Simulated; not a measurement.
# Structure of Sc₂S₃

Sc₂S₃ in the orthorhombic space group Fddd, a = 7.416 Å, b = 10.418 Å and c = 22.109 Å. Cell and atoms were relaxed with r²SCAN.

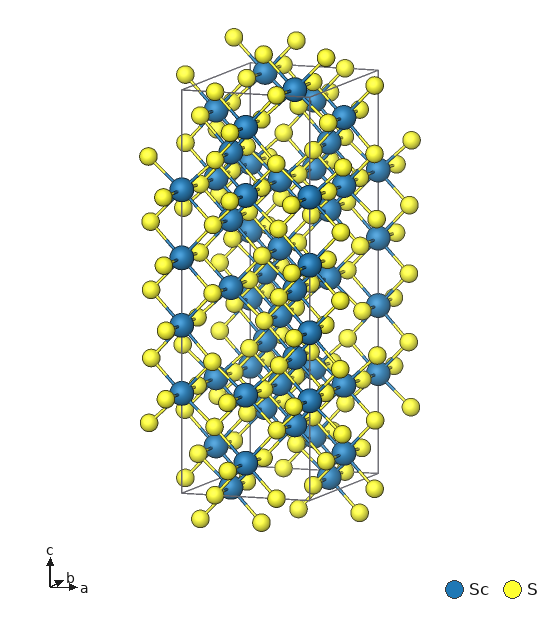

Thin lines mark the conventional cell. Atoms beyond the cell are drawn where they complete the neighbours of those inside.

## Exercises

1. By how many S atoms is Sc surrounded, and in which shape?
2. And seen from S: to which atoms is it bound?
3. Which formula do these two numbers give?

## Answers

1. Six S, at the corners of an octahedron, 2.56–2.61 Å away.
2. To four Sc.
3. Each Sc has 6 bonds to S and each S has 4 to Sc, so there are 6/4 S for each Sc: Sc₂S₃.

The run says nothing on whether this crystal structure is the stable one.

Cost of the run (cell relaxation, r2SCAN, Sc2S3, 20 atoms, k-mesh 5×5×5, cutoff 500 eV): 4.8 min of wall time on 4 threads of Arm Neoverse N1, shared host.
